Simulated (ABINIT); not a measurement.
LiH (Fm-3m), treated twice.

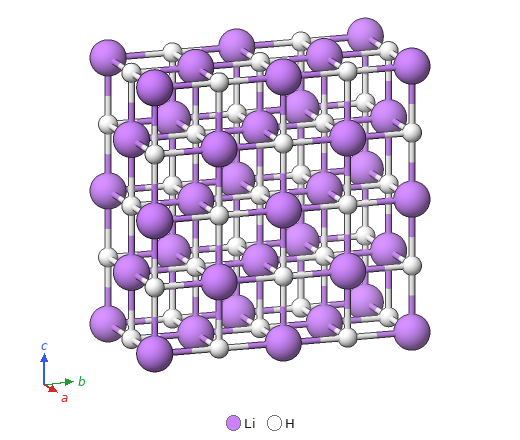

The structure (lithium purple, hydrogen white). 1×2×2 conventional cells are drawn. Some periodic images of atoms are drawn too.

The database entry behind the starting cell differs from later determinations by our own check (the deuteride, about 0.2 % short), so it need not match the best structure at ambient conditions.

```xyz
2
Lattice="0.0000 2.0368 2.0368 2.0368 0.0000 2.0368 2.0368 2.0368 0.0000" Properties=species:S:1:pos:R:3 pbc="T T T"
Li    0.0000    0.0000    0.0000
H     2.0368    2.0368    2.0368
```

The cell and positions come from the Crystallography Open Database and are kept as given unless a step says otherwise.

The first (ABINIT, G0W0 on PBE, norm-conserving files, 6×6×6 mesh, 127 bands, screening to 261.2 eV, Godby-Needs plasmon pole) moved the gap on the mesh from 3.02 eV to 4.96 eV.

What gap does the second give (ABINIT, evGW on PBE, norm-conserving files, 6×6×6 mesh, 127 bands, screening to 261.2 eV, Godby-Needs plasmon pole, carried to self-consistency)?

5.96 eV, that is +1.01 eV from the first. Updating W too weakens the screening and widens the gap further.

In the updated screening the q = 0 part is built from Kohn-Sham bands under a rigid shift, the other q from the quasiparticle levels.

Measured cost of this study's runs, whether or not they are used above (ABINIT, PBE, LiH, 2 atoms, cutoff 33 Ha), all on 4 MPI ranks of Arm Neoverse V2, shared host:

| run | k-mesh | bands | screening cutoff | frequencies | runs | wall time |
| --- | --- | --- | --- | --- | --- | --- |
| SCF | 8×8×8 | – | – | – | 1 | 2.4 s |
| states at fixed density | 6×6×6 | 135 | – | – | 1 | 6 s |
| screening | 6×6×6 | 127 | 9.6 Ha | plasmon pole | 1 | 22 s |
| G0W0 self-energy | 6×6×6 | 127 | 9.6 Ha | plasmon pole | 1 | 11 s |
| screening, one cycle | 6×6×6 | 127 | 9.6 Ha | plasmon pole | 8 | 2 to 22 s each |
| evGW self-energy, one cycle | 6×6×6 | 127 | 9.6 Ha | plasmon pole | 4 | 4.8 to 4.9 min each |

Each time is that of one step. Some steps read the files of earlier runs, which need not all be listed here.

[Paths, hosts, dates, memory and timing lines, banners, echoed tables and standing remarks are left out of the program output.]

[Logs are printed without paths, hosts, clocks, repeated set-up lines and the standing remarks that a program may print on its own settings, such as how far it seeks lower states.]

[Runs of the session that timed out or met a known fault of the program may be left out.]

[Hosts, paths, dates, database ids (printed as entryN), source tags and the programs' standing remarks are cut or masked in the printed files.]

[G0W0 gaps are taken among the corrected bands and points alone; a level outside them can change the order at an edge.]

[Where the unnamed code stands beside ABINIT at settings called matched, ABINIT's density can come from a denser mesh and the files from another edition; pairs whose starting gaps differed by over 0.03 eV were left out, so agreement reads better than it is.]
